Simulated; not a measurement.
# Quasi-harmonic free energies of BP

BP (space group F4̄3m, No. 216). Phonons at six volumes (LDA, Quantum ESPRESSO) give the vibrational free energy that is added to the static energy. Triangles mark the minima; the curves are shifted so that they don't overlap.

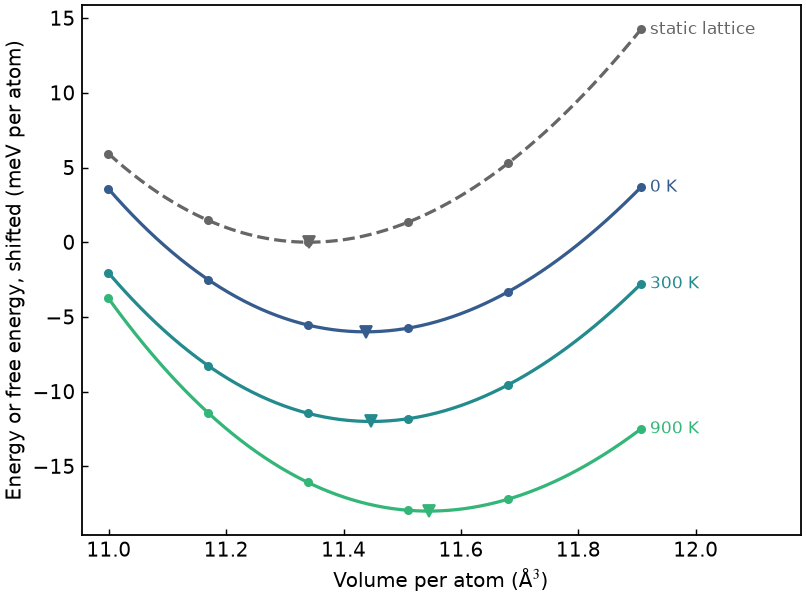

Zero-point vibrations alone move the best volume from 11.34 to 11.44 Å³ per atom, by 0.86 %. At 900 K the minimum lies at 11.54 Å³, 0.9 % above that at 0 K. Where phonons soften on expansion, a larger volume gains entropy, and with temperature that outweighs the elastic cost.

Values given without a source come from calculations.

Wall times in the study that this comes from, which may hold more runs than are used here (LDA, BP, cutoff 40 Ry), on shared hosts:

| program | run | atoms | k-mesh | supercell | hardware | runs | wall time |
| --- | --- | --- | --- | --- | --- | --- | --- |
| Quantum ESPRESSO's pw.x | SCF | 2 | 6×6×6 | – | 8 MPI ranks of Intel Xeon 6975P-C (Granite Rapids) | 1 | 1.5 s |
| Quantum ESPRESSO's pw.x | cell relaxation | 2 | 10×10×10 | – | 8 MPI ranks of Intel Xeon 6975P-C (Granite Rapids) | 1 | 3.3 s |
| Quantum ESPRESSO's pw.x | SCF | 2 | 12×12×12 | – | 8 MPI ranks of Intel Xeon 6975P-C (Granite Rapids) | 6 | 1.8 to 2 s each |
| Quantum ESPRESSO's ph.x | phonons by linear response | 2 | 12×12×12 | – | 8 MPI ranks of Intel Xeon 6975P-C (Granite Rapids) | 6 | 9.2 to 10 s each |
| Quantum ESPRESSO's pw.x | SCF | 54 in the unit cell | 3×3×3 | 3×3×3 | 4 MPI ranks of Intel Xeon 6975P-C (Granite Rapids) | 7 | 5.3 to 6.7 min each |

Each time is that of one step. Some steps read the files of earlier runs, which need not all be listed here.

[This study's Quantum ESPRESSO runs used version 7.5.]
